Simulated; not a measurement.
# How electrons decay in K₃ClO

K₃ClO (space group Pm, No. 6), a = 5.144 Å, b = 5.137 Å, c = 5.147 Å and β = 90.5°. The states were computed for this cell by PBE. Shown are waves along the normal of the (010) plane, without any component across it: on the right those that travel, on the left how fast the others decay. Energies count from the highest filled level.

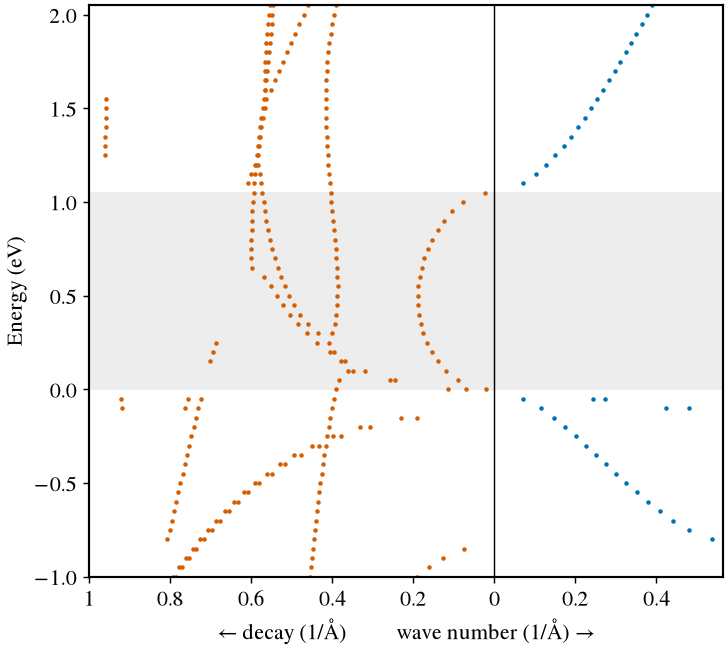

In the shaded range no wave travels along this direction; there every state dies off. The slowest one falls off by a factor e over 5.3 Å where it decays the fastest, 0.5 eV above the lower edge of that range. The chance to tunnel goes with the square of the amplitude: a layer 1.5 nm thick passes of the order of exp(−2 × 0.19 × 15) = 0.003 of the waves at that energy. PBE makes the gap too small as a rule, and with it the decay. The run says nothing on whether this crystal structure is the stable one.

Cost of the run (SCF and transmission, PBE, K3ClO, 5 atoms, k-mesh 5×5×5, cutoff 420 eV): 98 s of wall time on 2 threads of AMD EPYC 7R43 (Zen 3), shared host.
